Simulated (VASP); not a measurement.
# How the atoms of ZrSiS vibrate

ZrSiS in the tetragonal space group P4/nmm. The arrows show how the atoms move in two of the vibrations at the zone centre; half a period later all arrows turn round. Modes computed with LDA in VASP (8 × 8 × 4 k-points), at the computed lattice constants.

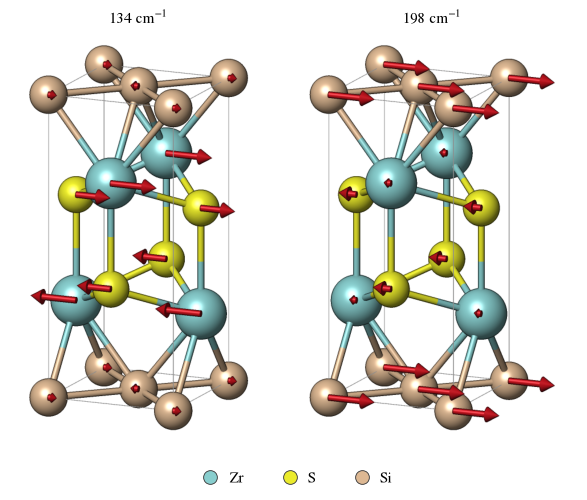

The mode at 134 cm⁻¹ is twofold, so the motion can also point elsewhere; in it Zr has 83 % of the kinetic energy. The mode at 198 cm⁻¹ is twofold, so the motion can also point elsewhere; in it Si has 78 % of the kinetic energy.

Run time: 2 min on 8 MPI ranks of Intel Xeon 6975P-C (Granite Rapids), shared host (VASP, finite displacements, LDA, ZrSiS, 6 atoms, k-mesh 8×8×4, cutoff 450 eV).
